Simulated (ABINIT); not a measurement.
# Electron bands of NaF

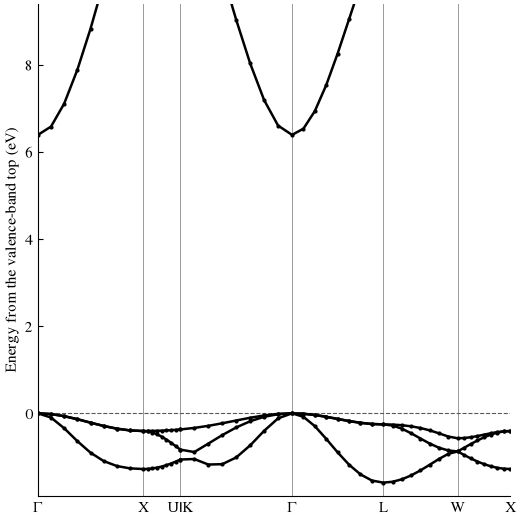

Villiaumite (NaF) (space group Fm3̄m, No. 225), a = 4.620 Å. These bands were taken from a PBE calculation by ABINIT (a plane-wave cutoff of 1034 eV). Dots are the computed points. Zero is the top of the valence band.

Both band edges lie at Γ on this path. The gap is 6.39 eV and direct on this path, to within 0.01 eV. The top valence bands (3 of them) reach down to −1.6 eV. Gaps from PBE tend to fall short of measured ones, often by a third or more.

| point | highest filled (eV) | lowest empty (eV) | difference (eV) |
| --- | --- | --- | --- |
| Γ | 0.00 | 6.39 | 6.39 |
| X | −0.41 | 13.25 | 13.65 |
| U | −0.37 | 12.94 | 13.31 |
| K | −0.37 | 12.94 | 13.31 |
| L | −0.25 | 10.88 | 11.13 |
| W | −0.57 | 13.32 | 13.89 |

Some of these levels lie outside the frame of the plot.

Wall times in the study that this comes from, which may hold more runs than are used here (ABINIT, PBE, NaF, 2 atoms, cutoff 38 Ha), all on 8 MPI ranks of AMD EPYC 9R45 (Zen 5), shared host:

| run | k-mesh | wall time |
| --- | --- | --- |
| SCF | 8×8×8 | 3.1 s |
| bands | – | 2.5 s |

Each time is that of one step. Some steps read the files of earlier runs, which need not all be listed here.
